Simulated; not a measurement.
CH5AlCl3N: frequency calculation

CH5AlCl3N, computed with RKS PBE0-D4/def2-SVP.

Figures and captions count atoms from 1; the log counts them from 0 in places.

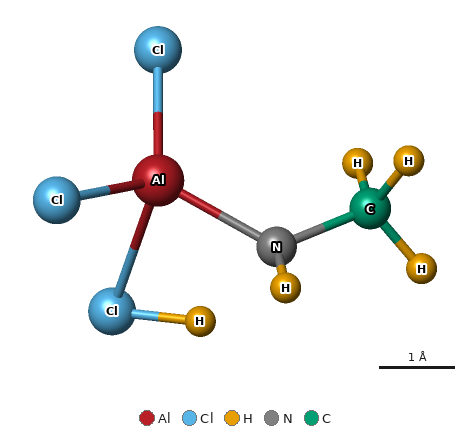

The input geometry (ball-and-stick view, seen at a tilt). Sticks mark near contacts.

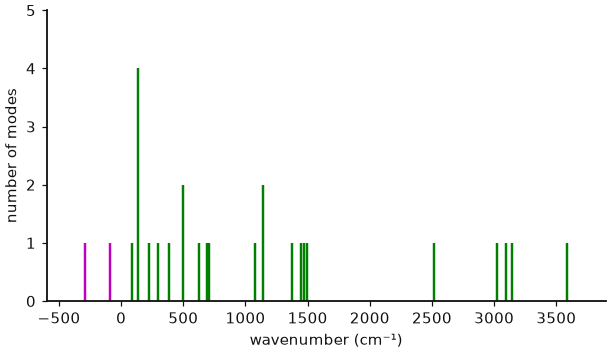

Harmonic vibrational wavenumbers from the force constants; neighbouring modes closer than 18 cm⁻¹ are counted in one stick, and imaginary ones are drawn at negative wavenumbers. 27 modes from 289i to 3587 cm⁻¹, 2 imaginary beyond 8i (289i, 91i cm⁻¹): not a minimum.

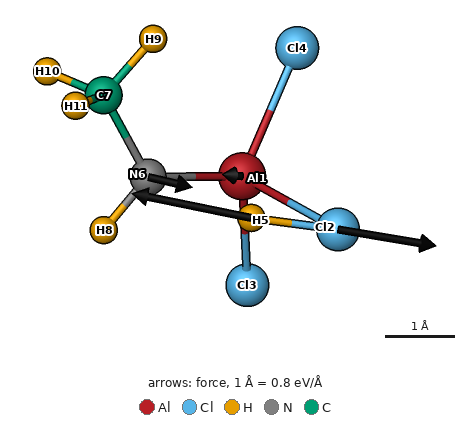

Forces on the atoms as black arrows (ball-and-stick view, seen at an oblique angle; atoms are numbered from 1 in the order of the input); the smallest are left out. The largest act on H5 (1.44 eV/Å); Cl2 (1.19 eV/Å); N6 (0.54 eV/Å). The geometry is not a stationary point of this energy.

The input that produced these results follows, with the program's output.

Input file
```yaml
crystal:
  periodic: [false, false, false]
  atoms:
    - {symbol: Al, position_ang: [-0.678462, -0.520121, -1.152072]}
    - {symbol: Cl, position_ang: [0.922231, 0.993654, -2.300139]}
    - {symbol: Cl, position_ang: [-0.548726, -2.308862, -2.248986]}
    - {symbol: Cl, position_ang: [-2.465202, 0.584263, -1.095482]}
    - {symbol: H, position_ang: [1.245406, 0.685190, -1.065868]}
    - {symbol: N, position_ang: [0.439746, -0.347552, 0.298397]}
    - {symbol: C, position_ang: [0.088921, 0.359898, 1.519319]}
    - {symbol: H, position_ang: [1.037226, -1.150880, 0.483599]}
    - {symbol: H, position_ang: [-0.572864, 1.208384, 1.285824]}
    - {symbol: H, position_ang: [-0.448142, -0.272643, 2.248260]}
    - {symbol: H, position_ang: [0.979965, 0.768570, 2.027147]}
basis:
  gaussian: {orbitals: def2-SVP}
hamiltonian: {xc: pbe0, dispersion: d4}
phonons: {}
scf: {lower_state_search: off}
```

Command:
```bash
dft run in.yaml --threads 8 --pin off --events-out ev --progress --plain --max-ram 19148MiB
```

What the program printed
```
Functional definition: PBE0
  name "PBE0"
  cite "Adamo & Barone, J. Chem. Phys. 110, 6158 (1999) doi:10.1063/1.478522"
  cite "Perdew, Burke & Ernzerhof, Phys. Rev. Lett. 77, 3865 (1996) doi:10.1103/PhysRevLett.77.3865"
  parent pbe
  parameter a = 0.25
  parameter kappa = 0.804
  parameter beta = 0.06672455060314922
  exchange = (1 - a)*pbe_x(kappa = kappa, mu = beta*pi^2/3) + a*exact_x
  correlation = pbe_c(beta = beta)
these checks for a lower state are left out or cut short: stability, starts, cluster_reference, orbital_swaps, neighbouring_geometries, increment
1281 factors; integrals over basis functions are off by at most 3.2e-4 eV
mean field evaluation 1: about -46738.5040 eV, gradient 5.1e1 eV
mean field evaluation 2: about -46729.5214 eV, gradient 7.9e1 eV
mean field evaluation 4: about -46744.4222 eV, gradient 3.3e0 eV
mean field evaluation 8: about -46744.4709 eV, gradient 9.7e-2 eV
mean field evaluation 16: about -46744.4709 eV, gradient 2.6e-5 eV
mean field -46744.47092043 eV, -1717.8276217855 hartree, gradient 1.1e-6 eV, S^2 0.000000; 0 other end points of the search recorded, 0 dependent functions left out
the calculation of the forces begins
reference -46744.47094958 eV, -1717.8276228566 hartree; 41, 41 occupied and 84, 84 virtual orbitals, 1281 factors
these checks for a lower state are left out or cut short: stability, starts, cluster_reference, orbital_swaps, neighbouring_geometries, increment
1281 factors; integrals over basis functions are off by at most 3.2e-4 eV
mean field -46744.47112339 eV, -1717.8276292442 hartree, gradient 2.7e-6 eV, S^2 0.000000; 0 other end points of the search recorded, 0 dependent functions left out
[... from here on the field's lines of each further geometry are left out, up to the last ...]
the calculation of the forces begins
reference -46744.47089798 eV, -1717.8276209605 hartree; 41, 41 occupied and 84, 84 virtual orbitals, 1281 factors
these checks for a lower state are left out or cut short: stability, starts, cluster_reference, orbital_swaps, neighbouring_geometries, increment
1281 factors; integrals over basis functions are off by at most 3.2e-4 eV
mean field -46744.47090455 eV, -1717.8276212018 hartree, gradient 1.8e-6 eV, S^2 0.000000; 0 other end points of the search recorded, 0 dependent functions left out
the calculation of the forces begins
reference -46744.47093370 eV, -1717.8276222730 hartree; 41, 41 occupied and 84, 84 virtual orbitals, 1281 factors
WARN: phonons: 3 modes above zero are rigid motions of the cell's bodies and no vibrations: the zero-point energy, free energy, entropy and heat capacity leave them out. With what each would have added to F at 1000 K, by the weight of its row in the mesh: 0.00 cm⁻¹ (-1.066 eV; rigid weight 1.000, of which rotation 0.000), 12.58 cm⁻¹ (-0.346 eV; rigid weight 0.997, of which rotation 0.997), 41.17 cm⁻¹ (-0.244 eV; rigid weight 0.739, of which rotation 0.739). A body is a set of atoms that hang together within twice the van der Waals contact; here: 11 atoms, out of reach of every periodic image. What nothing holds moves and turns at no cost, which is at zero frequency: what stands here is left by the forces on the atoms, the periodic images, the SCF threshold and the grid, and changes its size and its sign with the last two. The forces' share comes down as the geometry is relaxed further. The table is the vibrational part alone. If the cell is meant as a crystal, declare phonons.rigid_motions: translations: the three translations of the whole cell alone are then left out. The least rigid weight left out is 0.73921 and the largest kept is 0.24968. The rigid motions are mixed with soft vibrations: those modes' frequencies are not settled, nor the sums by as much as one such mode adds.
WARN: phonons: modes at or below zero, which the zero-point energy, F, S and C_V leave out: 2, the lowest at -290.99 cm⁻¹. A minimum has none, and a first-order saddle one
Total energy: -46744.76393843 eV, -1717.8383899983 hartree
Atom 0 at    -0.678462    -0.520121    -1.152072 Å, force     0.113548    -0.019358     0.243721 eV/Å
Atom 1 at     0.922231     0.993654    -2.300139 Å, force    -0.217952     0.307468    -1.131689 eV/Å
Atom 2 at    -0.548726    -2.308862    -2.248986 Å, force    -0.002195     0.015646     0.008682 eV/Å
Atom 3 at    -2.465202     0.584263    -1.095482 Å, force    -0.010786    -0.003352    -0.003362 eV/Å
Atom 4 at     1.245406     0.685190    -1.065868 Å, force     0.114912    -0.454608     1.361111 eV/Å
Atom 5 at     0.439746    -0.347552     0.298397 Å, force    -0.031789     0.161332    -0.516157 eV/Å
Atom 6 at     0.088921     0.359898     1.519319 Å, force     0.032189     0.029781     0.001948 eV/Å
Atom 7 at     1.037226    -1.150880     0.483599 Å, force     0.012888     0.003112     0.032742 eV/Å
Atom 8 at    -0.572864     1.208384     1.285824 Å, force     0.011790    -0.019749     0.003668 eV/Å
Atom 9 at    -0.448142    -0.272643     2.248260 Å, force    -0.004971    -0.009286     0.010759 eV/Å
Atom 10 at     0.979965     0.768570     2.027147 Å, force    -0.017635    -0.010987    -0.011422 eV/Å
Dipole moment:     0.558554     0.180041     0.418117 e Å
Vibrations: -290.99 -108.13 88.49 116.97 125.21 142.46 153.84 222.09 299.41 386.03 497.21 503.03 624.96 688.05 707.21 1074.25 1138.77 1149.87 1372.60 1450.69 1469.25 1497.44 2518.83 3024.28 3096.96 3139.81 3587.29 cm⁻¹, zero-point energy 1.802420 eV
Checks for a lower state left out: stability, starts, cluster_reference, orbital_swaps, neighbouring_geometries, increment
```

Summary

| quantity | value |
| --- | --- |
| outcome | converged |
| total energy | −46744.7639 eV |
| mean-field energy | −46744.4709 eV |
| dispersion energy | −0.2930 eV |
| largest force (length of the vector) | 1.440 eV/Å |
| dipole moment | 3.46 D |
| hardware | 8 threads of Arm Neoverse V1, 23 GiB of memory available, shared host |
| wall time | 63 s (CPU time 7.2 min) |
| peak memory | 0.31 GiB |
